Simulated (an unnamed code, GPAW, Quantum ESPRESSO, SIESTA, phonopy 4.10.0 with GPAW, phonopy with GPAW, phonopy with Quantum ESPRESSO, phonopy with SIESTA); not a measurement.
# BiClO (P4/nmm): frozen phonons in the unit cell, part 2 of 3

Wanted: relaxed cell and Γ modes of BiClO (P4/nmm), from more than one program.

Quantum ESPRESSO 7.5; DFT LDA, scalar-relativistic, plane waves, JTH PAW pseudopotentials (first level; the others are named where they enter).

So far, highest optical zone-centre mode (no LO-TO term) (cm⁻¹): step 5 (force constants by phonopy, Quantum ESPRESSO LDA (own cell)) 477.

### Step 6. Relaxing the cell, GPAW LDA

A level has its own equilibrium cell, which is sought here; levels that aren't relaxed below take the first one's cell. Plane waves don't move with the atoms and converge with the cutoff; the PAW setups add fixed atomic parts.

This step: DFT LDA, scalar-relativistic, plane waves, GPAW PAW setups (GPAW 26.7.0).

relax.py reads:

```python
import os
import numpy as np
from ase.io import read, write
from gpaw import GPAW, PW, FermiDirac
from ase.constraints import FixSymmetry
from ase.optimize import BFGS
from ase.filters import FrechetCellFilter

def calculator(label):
    return GPAW(mode=PW(850), xc='LDA', kpts={'size': (6, 6, 4), 'gamma': True}, occupations=FermiDirac(0.01),
                convergence={'forces': 1e-4, 'density': 1e-7}, maxiter=200, txt=label + '.txt')

atoms = read('POSCAR')
atoms.set_constraint(FixSymmetry(atoms, symprec=1e-3))
atoms.calc = calculator('relax')
opt = BFGS(FrechetCellFilter(atoms), trajectory='relax.traj')
if not opt.run(fmax=0.002, steps=80):
    raise RuntimeError('relaxation not converged')
print('cell', atoms.cell.cellpar().round(4), 'volume per atom', round(atoms.get_volume() / len(atoms), 4))
```

POSCAR reads:

```
Bi Cl O 
 1.0000000000000000
     3.8466543999999998    0.0000000000000000    0.0000000000000000
     0.0000000000000000    3.8466543999999998    0.0000000000000000
     0.0000000000000000    0.0000000000000000    7.1585213999999970
 Bi  Cl  O  
   2   2   2
Direct
  0.5000000000000000  0.0000000000000000  0.3252703000000000
  0.0000000000000000  0.5000000000000000  0.6747297000000000
  0.0000000000000000  0.5000000000000000  0.1446194000000000
  0.5000000000000000  0.0000000000000000  0.8553805999999999
  0.0000000000000000  0.0000000000000000  0.4999999999999999
  0.5000000000000000  0.5000000000000000  0.4999999999999999
```

Command:

```
mpirun -n 4 gpaw python relax.py
```

Log:

```text
[clock times left out]
Step          Energy          fmax
BFGS:    0      -35.238160        0.018695
BFGS:    1      -35.238171        0.013324
BFGS:    2      -35.238195        0.010625
BFGS:    3      -35.238200        0.011283
BFGS:    4      -35.238229        0.013648
BFGS:    5      -35.238242        0.012455
[...]
BFGS:   14      -35.238310        0.003546
BFGS:   15      -35.238309        0.002541
BFGS:   16      -35.238309        0.000829
cell [ 3.8447  3.8447  7.1742 90.     90.     90.    ] volume per atom 17.6742
cell [ 3.8447  3.8447  7.1742 90.     90.     90.    ] volume per atom 17.6742
cell [ 3.8447  3.8447  7.1742 90.     90.     90.    ] volume per atom 17.6742
cell [ 3.8447  3.8447  7.1742 90.     90.     90.    ] volume per atom 17.6742
```

Step by step:

| step | energy less that of the first step (eV) | largest force (eV/Å) | volume (Å³) |
| --- | --- | --- | --- |
| 1 | 0.0000 | 0.0187 | 105.92 |
| 2 | 0.0000 | 0.0133 | 105.92 |
| 3 | 0.0000 | 0.0074 | 105.91 |
| 4 | 0.0000 | 0.0067 | 105.91 |
| 5 | -0.0001 | 0.0093 | 105.92 |
| 6 | -0.0001 | 0.0048 | 105.94 |
| 7 | -0.0001 | 0.0064 | 105.95 |
| 8 | -0.0001 | 0.0067 | 105.97 |
| 9 | -0.0001 | 0.0102 | 106.00 |
| 10 | -0.0001 | 0.0103 | 106.04 |
| 11 | -0.0001 | 0.0051 | 106.07 |
| 12 | -0.0002 | 0.0010 | 106.07 |
| 13 | -0.0002 | 0.0017 | 106.07 |
| 14 | -0.0002 | 0.0029 | 106.06 |
| 15 | -0.0001 | 0.0035 | 106.05 |
| 16 | -0.0001 | 0.0025 | 106.05 |
| 17 | -0.0001 | 0.0008 | 106.05 |

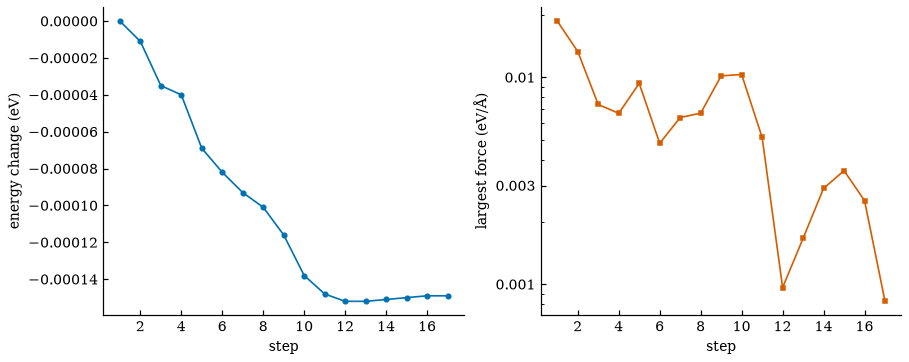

Energy and largest force along the relaxation.

| conventional cell, symmetrised | before | after | change |
| --- | --- | --- | --- |
| a (Å) | 3.847 | 3.845 | -0.1 % |
| b (Å) | 3.847 | 3.845 | -0.1 % |
| c (Å) | 7.159 | 7.174 | +0.2 % |
| volume (Å³/atom) | 17.65 | 17.67 | +0.1 % |

Final coordinates:

```
CELL_PARAMETERS angstrom
3.84466 0.00000 0.00000
0.00000 3.84466 0.00000
0.00000 0.00000 7.17423
ATOMIC_POSITIONS crystal
Bi 0.50000 0.00000 0.32566
Bi 0.00000 0.50000 0.67434
Cl 0.00000 0.50000 0.14520
Cl 0.50000 0.00000 0.85480
O 0.00000 0.00000 0.50000
O 0.50000 0.50000 0.50000
```

Worked out from the results:

* volume per atom: 17.67 Å³

Its volume is 0.1 % above that of the first level. The cutoff is raised for this step, since the stress converges more slowly than the forces and a low one would shrink the cell.

### Step 7. Forces on displaced atoms, GPAW LDA (own cell)

forces.py reads:

```python
import os
import numpy as np
from ase.io import read, write
from gpaw import GPAW, PW, FermiDirac
from glob import glob
from ase.parallel import parprint, world

def calculator(label):
    return GPAW(mode=PW(650), xc='LDA', kpts={'size': (6, 6, 4), 'gamma': True}, occupations=FermiDirac(0.01),
                convergence={'forces': 1e-4, 'density': 1e-7}, maxiter=200, txt=label + '.txt')

forces = []
for name in sorted(glob('POSCAR-*')):
    atoms = read(name, format='vasp')
    atoms.calc = calculator(name.replace('POSCAR', 'disp'))
    forces.append(atoms.get_forces())
    parprint(name, 'energy', round(atoms.get_potential_energy(), 6), 'eV  largest force', round(float(abs(forces[-1]).max()), 5), 'eV/A', flush=True)
if world.rank == 0:
    np.save('forces.npy', np.array(forces))
```

POSCAR reads:

```
Bi Cl O 
 1.0000000000000000
     3.8446625999999999    0.0000000000000000    0.0000000000000000
     0.0000000000000000    3.8446625999999999    0.0000000000000000
     0.0000000000000000    0.0000000000000000    7.1742348999999992
 Bi  Cl  O  
   2   2   2
Direct
  0.5000000000000000  0.0000000000000000  0.3256604000000000
  0.0000000000000000  0.5000000000000000  0.6743395999999999
  0.0000000000000000  0.5000000000000000  0.1451989000000000
  0.5000000000000000  0.0000000000000000  0.8548010999999999
  0.0000000000000000  0.0000000000000000  0.4999999999999999
  0.5000000000000000  0.5000000000000000  0.4999999999999999
```

displace.py reads:

```python
import phonopy
from phonopy.interface.calculator import read_crystal_structure, write_supercells_with_displacements

cell, info = read_crystal_structure('POSCAR', interface_mode='vasp')
ph = phonopy.Phonopy(cell, supercell_matrix=[1, 1, 1], primitive_matrix='P')
ph.generate_displacements(distance=0.02)
write_supercells_with_displacements('vasp', ph.supercell, ph.supercells_with_displacements)
ph.save('phonopy_disp.yaml')
print(len(ph.supercells_with_displacements), 'displaced supercells of', len(ph.supercell), 'atoms')
```

Command:

```
python displace.py
mpirun -n 4 gpaw python forces.py
```

Log:

```text
POSCAR-001 energy -35.1566 eV  largest force 0.26271 eV/A
POSCAR-002 energy -35.156666 eV  largest force 0.25582 eV/A
POSCAR-003 energy -35.158407 eV  largest force 0.06444 eV/A
POSCAR-004 energy -35.1584 eV  largest force 0.06467 eV/A
POSCAR-005 energy -35.157026 eV  largest force 0.19217 eV/A
POSCAR-006 energy -35.156994 eV  largest force 0.19396 eV/A
```

Worked out from the results:

* net force left over, by displaced cell: 0, 0, 2.00e-5, 1.00e-5, 1.20e-4, 1.20e-4 eV/Å

The largest force components lie between 0.064 and 0.26 eV/Å. The forces are taken at 650 eV, well under the cutoff of the relaxation, so they carry a larger basis error.

### Step 8. From forces to phonons, GPAW LDA (own cell)

phonons.py reads:

```python
import numpy as np
import phonopy

ph = phonopy.load('phonopy_disp.yaml', produce_fc=False, is_nac=False)
f = np.load('forces.npy')
ph.forces = f - f.mean(axis=1, keepdims=True)
ph.produce_force_constants()
ph.symmetrize_force_constants()
ph.run_qpoints([[0, 0, 0]])
print('THz', np.round(ph.qpoints.frequencies[0], 3))
ph.set_irreps([0, 0, 0], degeneracy_tolerance=0.05)
ph.show_irreps()
```

Command:

```
python phonons.py
```

Log:

```text
THz [-0.     0.     0.     2.231  2.231  3.011  3.011  4.     4.5    4.688
  4.688  5.936  8.904  8.904 12.015 13.54  13.54  14.272]

-------------------------------
  Irreducible representations
-------------------------------
q-point: [0. 0. 0.]
Point group: 4/mmm
Point group at q-point: 4/mmm

Original rotation matrices:

     1         2         3         4         5         6
 --------  --------  --------  --------  --------  --------
  1  0  0   0 -1  0  -1  0  0   0  1  0   1  0  0   0 -1  0
  0  1  0   1  0  0   0 -1  0  -1  0  0   0 -1  0  -1  0  0
  0  0  1   0  0  1   0  0  1   0  0  1   0  0 -1   0  0 -1

     7         8         9        10        11        12
 --------  --------  --------  --------  --------  --------
 -1  0  0   0  1  0  -1  0  0   0  1  0   1  0  0   0 -1  0
  0  1  0   1  0  0   0 -1  0  -1  0  0   0  1  0   1  0  0
  0  0 -1   0  0 -1   0  0 -1   0  0 -1   0  0 -1   0  0 -1

    13        14        15        16
 --------  --------  --------  --------
 -1  0  0   0  1  0   1  0  0   0 -1  0
  0  1  0   1  0  0   0 -1  0  -1  0  0
  0  0  1   0  0  1   0  0  1   0  0  1

Transformation matrix:

 1.000  0.000  0.000
 0.000  1.000  0.000
 0.000  0.000  1.000

Rotation matrices after transformation matrix:

     E        C4        C2        C4        C2'      C2''
 --------  --------  --------  --------  --------  --------
  1  0  0   0 -1  0  -1  0  0   0  1  0   1  0  0   0 -1  0
  0  1  0   1  0  0   0 -1  0  -1  0  0   0 -1  0  -1  0  0
  0  0  1   0  0  1   0  0  1   0  0  1   0  0 -1   0  0 -1

    C2'      C2''        i        S4        sgh       S4
 --------  --------  --------  --------  --------  --------
 -1  0  0   0  1  0  -1  0  0   0  1  0   1  0  0   0 -1  0
  0  1  0   1  0  0   0 -1  0  -1  0  0   0  1  0   1  0  0
  0  0 -1   0  0 -1   0  0 -1   0  0 -1   0  0 -1   0  0 -1

    sgv       sgd       sgv       sgd
 --------  --------  --------  --------
 -1  0  0   0  1  0   1  0  0   0 -1  0
  0  1  0   1  0  0   0 -1  0  -1  0  0
  0  0  1   0  0  1   0  0  1   0  0  1

Character table:

  1 (  -0.000): Not found. Try adjusting tolerance value in IRREPS.
    ( 3,   0.0) ( 1,   0.0) ( 1, 180.0) ( 1,   0.0) ( 1, 180.0) ( 1, 180.0)
    ( 1, 180.0) ( 1, 180.0) ( 3, 180.0) ( 1, 180.0) ( 1,   0.0) ( 1, 180.0)
    ( 1,   0.0) ( 1,   0.0) ( 1,   0.0) ( 1,   0.0)

  4 (   2.231): Eg
    ( 2,   0.0) ( 0,   0.0) ( 2, 180.0) ( 0,   0.0) ( 0,   0.0) ( 0,   0.0)
    ( 0,   0.0) ( 0,   0.0) ( 2,   0.0) ( 0,   0.0) ( 2, 180.0) ( 0,   0.0)
    ( 0,   0.0) ( 0,   0.0) ( 0,   0.0) ( 0,   0.0)

  6 (   3.011): Eu
    ( 2,   0.0) ( 0,   0.0) ( 2, 180.0) ( 0,   0.0) ( 0,   0.0) ( 0,   0.0)
    ( 0,   0.0) ( 0,   0.0) ( 2, 180.0) ( 0,   0.0) ( 2,   0.0) ( 0,   0.0)
    ( 0,   0.0) ( 0,   0.0) ( 0,   0.0) ( 0,   0.0)

  8 (   4.000): A2u
    ( 1,   0.0) ( 1,   0.0) ( 1,   0.0) ( 1,   0.0) ( 1, 180.0) ( 1, 180.0)
    ( 1, 180.0) ( 1, 180.0) ( 1, 180.0) ( 1, 180.0) ( 1, 180.0) ( 1, 180.0)
    ( 1,   0.0) ( 1,   0.0) ( 1,   0.0) ( 1,   0.0)

  9 (   4.500): A1g
    ( 1,   0.0) ( 1,   0.0) ( 1,   0.0) ( 1,   0.0) ( 1,   0.0) ( 1,   0.0)
    ( 1,   0.0) ( 1,   0.0) ( 1,   0.0) ( 1,   0.0) ( 1,   0.0) ( 1,   0.0)
    ( 1,   0.0) ( 1,   0.0) ( 1,   0.0) ( 1,   0.0)

 10 (   4.688): Eg
    ( 2,   0.0) ( 0,   0.0) ( 2, 180.0) ( 0,   0.0) ( 0,   0.0) ( 0,   0.0)
    ( 0,   0.0) ( 0,   0.0) ( 2,   0.0) ( 0,   0.0) ( 2, 180.0) ( 0,   0.0)
    ( 0,   0.0) ( 0,   0.0) ( 0,   0.0) ( 0,   0.0)

 12 (   5.936): A1g
    ( 1,   0.0) ( 1,   0.0) ( 1,   0.0) ( 1,   0.0) ( 1,   0.0) ( 1,   0.0)
    ( 1,   0.0) ( 1,   0.0) ( 1,   0.0) ( 1,   0.0) ( 1,   0.0) ( 1,   0.0)
    ( 1,   0.0) ( 1,   0.0) ( 1,   0.0) ( 1,   0.0)

 13 (   8.904): Eu
    ( 2,   0.0) ( 0,   0.0) ( 2, 180.0) ( 0,   0.0) ( 0,   0.0) ( 0,   0.0)
    ( 0,   0.0) ( 0,   0.0) ( 2, 180.0) ( 0,   0.0) ( 2,   0.0) ( 0,   0.0)
    ( 0,   0.0) ( 0,   0.0) ( 0,   0.0) ( 0,   0.0)

 15 (  12.015): B1g
    ( 1,   0.0) ( 1, 180.0) ( 1,   0.0) ( 1, 180.0) ( 1,   0.0) ( 1, 180.0)
    ( 1,   0.0) ( 1, 180.0) ( 1,   0.0) ( 1, 180.0) ( 1,   0.0) ( 1, 180.0)
    ( 1,   0.0) ( 1, 180.0) ( 1,   0.0) ( 1, 180.0)

 16 (  13.540): Eg
    ( 2,   0.0) ( 0,   0.0) ( 2, 180.0) ( 0,   0.0) ( 0,   0.0) ( 0,   0.0)
    ( 0,   0.0) ( 0,   0.0) ( 2,   0.0) ( 0,   0.0) ( 2, 180.0) ( 0,   0.0)
    ( 0,   0.0) ( 0,   0.0) ( 0,   0.0) ( 0,   0.0)

 18 (  14.272): A2u
    ( 1,   0.0) ( 1,   0.0) ( 1,   0.0) ( 1,   0.0) ( 1, 180.0) ( 1, 180.0)
    ( 1, 180.0) ( 1, 180.0) ( 1, 180.0) ( 1, 180.0) ( 1, 180.0) ( 1, 180.0)
    ( 1,   0.0) ( 1,   0.0) ( 1,   0.0) ( 1,   0.0)
```

Numbers from this step:

| Item | Value |
| --- | --- |
| highest optical zone-centre mode (no LO-TO term) | 476.1 cm⁻¹ |
| lowest optical zone-centre mode | 74.41 cm⁻¹ |

No LO-TO term; unit eigenvectors of the mass-weighted matrix. Modes at Γ, with each element's share of the kinetic energy:

| mode | frequency (cm⁻¹) | Bi % | Cl % | O % |
| --- | --- | --- | --- | --- |
| 1 | 0.0 | 80 | 14 | 6 |
| 2 | 0.0 | 80 | 14 | 6 |
| 3 | 0.0 | 80 | 14 | 6 |
| 4 | 74.4 | 100 | 0 | 0 |
| 5 | 74.4 | 100 | 0 | 0 |
| 6 | 100.4 | 17 | 80 | 3 |
| 7 | 100.4 | 17 | 80 | 3 |
| 8 | 133.4 | 16 | 84 | 0 |
| 9 | 150.1 | 78 | 22 | 0 |
| 10 | 156.4 | 0 | 100 | 0 |
| 11 | 156.4 | 0 | 100 | 0 |
| 12 | 198.0 | 22 | 78 | 0 |
| 13 | 297.0 | 3 | 6 | 91 |
| 14 | 297.0 | 3 | 6 | 91 |
| 15 | 400.8 | 0 | 0 | 100 |
| 16 | 451.7 | 0 | 0 | 100 |
| 17 | 451.7 | 0 | 0 | 100 |
| 18 | 476.1 | 4 | 3 | 93 |

The highest optical mode goes from 476.6 cm⁻¹ in the first level to 476.1 cm⁻¹, in a cell 0.1 % larger.

### Step 9. Side by side: Quantum ESPRESSO LDA JTH PAW 50 (own cell) and GPAW LDA 650 (own cell)

Modes are matched by rank at each shared wavevector, so modes of unlike symmetry can be paired where their order differs.

Numbers from this step:

| Property | Result |
| --- | --- |
| root-mean-square difference | 1.99 cm⁻¹ |
| largest difference | 4.2 cm⁻¹ |

The 12 of 15 modes that differ most. Frequencies side by side:

| q (reciprocal lattice) | mode | Quantum ESPRESSO LDA JTH PAW 50 (own cell) (cm⁻¹) | GPAW LDA 650 (own cell) (cm⁻¹) |
| --- | --- | --- | --- |
| 0 0 0 | 4 | 76.02 | 74.41 |
| 0 0 0 | 5 | 76.02 | 74.41 |
| 0 0 0 | 6 | 102.2 | 100.4 |
| 0 0 0 | 7 | 102.2 | 100.4 |
| 0 0 0 | 9 | 150.7 | 150.1 |
| 0 0 0 | 10 | 157.8 | 156.4 |
| 0 0 0 | 11 | 157.8 | 156.4 |
| 0 0 0 | 13 | 301.2 | 297 |
| 0 0 0 | 14 | 301.2 | 297 |
| 0 0 0 | 15 | 403.1 | 400.8 |
| 0 0 0 | 16 | 450.7 | 451.7 |
| 0 0 0 | 17 | 450.7 | 451.7 |

The largest difference on the solved modes is 4.2 cm⁻¹, 0.88 % of the first level's highest frequency, between 301 and 297 cm⁻¹ as paired by rank.

### Step 10. Relaxing the cell, SIESTA LDA DZP

A level has its own equilibrium cell, which is sought here; levels that aren't relaxed below take the first one's cell. Strictly confined atomic orbitals (DZP) keep the basis small; forces then carry an error of the basis and a ripple from the real-space grid.

This step: DFT LDA, numerical atomic orbitals (DZP), PseudoDojo norm-conserving pseudopotentials converted to PSML (SIESTA 5.4.2).

relax.py reads:

```python
import os
import numpy as np
from ase.io import read, write
from ase.units import Rydberg
from ase.calculators.siesta import Siesta
from ase.calculators.siesta.parameters import Species
from ase.constraints import FixSymmetry
from ase.optimize import BFGS
from ase.filters import FrechetCellFilter

def calculator(label):
    return Siesta(label='siesta', directory=label, command='mpirun -n 4 siesta < PREFIX.fdf > PREFIX.out', xc='PW92', basis_set='DZP',
                  energy_shift=0.005 * Rydberg, mesh_cutoff=800 * Rydberg, spin='non-polarized', pseudo_path=os.path.abspath('pseudo'), symlink_pseudos=True,
                  species=[Species(symbol=e, basis_set='DZP', pseudopotential=e + '.psml') for e in ['Bi', 'Cl', 'O']],
                  fdf_arguments={'kgrid.MonkhorstPack': ['6 0 0 0.0', '0 6 0 0.0', '0 0 4 0.0'], 'SCF.DM.Tolerance': 1e-6, 'MaxSCFIterations': 200, 'SCF.MustConverge': True,
                                 'ElectronicTemperature': '0.01 eV', 'SCF.Mixer.Weight': 0.2, 'SCF.Mixer.History': 8, 'Diag.ParallelOverK': True,
                                 'Grid.CellSampling': ['0.5 0.5 0.0', '0.5 0.0 0.5', '0.0 0.5 0.5']})

atoms = read('POSCAR')
atoms.set_constraint(FixSymmetry(atoms, symprec=1e-3))
atoms.calc = calculator('relax')
opt = BFGS(FrechetCellFilter(atoms), trajectory='relax.traj')
if not opt.run(fmax=0.002, steps=80):
    raise RuntimeError('relaxation not converged')
print('cell', atoms.cell.cellpar().round(4), 'volume per atom', round(atoms.get_volume() / len(atoms), 4))
```

POSCAR reads:

```
Bi Cl O 
 1.0000000000000000
     3.8466543999999998    0.0000000000000000    0.0000000000000000
     0.0000000000000000    3.8466543999999998    0.0000000000000000
     0.0000000000000000    0.0000000000000000    7.1585213999999970
 Bi  Cl  O  
   2   2   2
Direct
  0.5000000000000000  0.0000000000000000  0.3252703000000000
  0.0000000000000000  0.5000000000000000  0.6747297000000000
  0.0000000000000000  0.5000000000000000  0.1446194000000000
  0.5000000000000000  0.0000000000000000  0.8553805999999999
  0.0000000000000000  0.0000000000000000  0.4999999999999999
  0.5000000000000000  0.5000000000000000  0.4999999999999999
```

Command:

```
python relax.py
```

Log:

```text
[clock times left out]
Step          Energy          fmax
BFGS:    0    -6250.533788        0.685769
BFGS:    1    -6250.549002        0.443002
BFGS:    2    -6250.563466        0.140141
[...]
BFGS:   17    -6250.574006        0.002763
BFGS:   18    -6250.574008        0.000173
cell [ 3.8913  3.8913  7.0549 90.     90.     90.    ] volume per atom 17.8045
```

The steps of the relaxation:

| step | energy less that of the first step (eV) | largest force (eV/Å) | volume (Å³) |
| --- | --- | --- | --- |
| 1 | 0.0000 | 0.6858 | 105.92 |
| 2 | -0.0152 | 0.4428 | 106.17 |
| 3 | -0.0297 | 0.0848 | 106.77 |
| 4 | -0.0306 | 0.0796 | 106.88 |
| 5 | -0.0346 | 0.0897 | 107.51 |
| 6 | -0.0354 | 0.0313 | 107.66 |
| 7 | -0.0358 | 0.0253 | 107.68 |
| 8 | -0.0361 | 0.0561 | 107.65 |
| 9 | -0.0370 | 0.1105 | 107.53 |
| 10 | -0.0382 | 0.1399 | 107.33 |
| 11 | -0.0394 | 0.1093 | 107.09 |
| 12 | -0.0400 | 0.0432 | 106.97 |
| 13 | -0.0401 | 0.0194 | 106.97 |
| 14 | -0.0401 | 0.0184 | 106.97 |
| 15 | -0.0401 | 0.0152 | 106.97 |
| 16 | -0.0402 | 0.0130 | 106.93 |
| 17 | -0.0402 | 0.0096 | 106.87 |
| 18 | -0.0402 | 0.0028 | 106.83 |
| 19 | -0.0402 | 0.0002 | 106.83 |

| conventional cell, symmetrised | before | after | change |
| --- | --- | --- | --- |
| a (Å) | 3.847 | 3.891 | +1.2 % |
| b (Å) | 3.847 | 3.891 | +1.2 % |
| c (Å) | 7.159 | 7.055 | -1.4 % |
| volume (Å³/atom) | 17.65 | 17.80 | +0.9 % |

The atoms that moved most (Å, as changes of fractional coordinates times the final cell):

| atom | dx | dy | dz | length |
| --- | --- | --- | --- | --- |
| Bi1 | 0.000 | 0.000 | -0.035 | 0.035 |
| Bi2 | 0.000 | 0.000 | 0.035 | 0.035 |
| Cl3 | 0.000 | 0.000 | -0.023 | 0.023 |
| Cl4 | 0.000 | 0.000 | 0.023 | 0.023 |

The relaxed structure:

```cif
data_structure
_symmetry_space_group_name_H-M 'P 1'
_symmetry_Int_Tables_number 1
_cell_length_a 3.8913
_cell_length_b 3.8913
_cell_length_c 7.0549
_cell_angle_alpha 90.000
_cell_angle_beta 90.000
_cell_angle_gamma 90.000
_cell_volume 106.83
loop_
_atom_site_label
_atom_site_type_symbol
_atom_site_fract_x
_atom_site_fract_y
_atom_site_fract_z
_atom_site_occupancy
Bi1 Bi 0.50000 0.00000 0.32030 1
Bi2 Bi 0.00000 0.50000 0.67970 1
Cl3 Cl 0.00000 0.50000 0.14142 1
Cl4 Cl 0.50000 0.00000 0.85858 1
O5 O 0.00000 0.00000 0.50000 1
O6 O 0.50000 0.50000 0.50000 1
```

Numbers from this step:

* volume per atom: 17.80 Å³

Its volume is 0.9 % above that of the first level.

[end of part 2 of 3]

[Host names and launcher messages were left out of these logs when they were recorded.]

[Logs are printed without paths, hosts, clocks, repeated set-up lines and the standing remarks that a program may print on its own settings, such as how far it seeks lower states.]

[Hosts, paths, dates, database ids (printed as entryN), source tags and the programs' standing remarks are cut or masked in the printed files.]
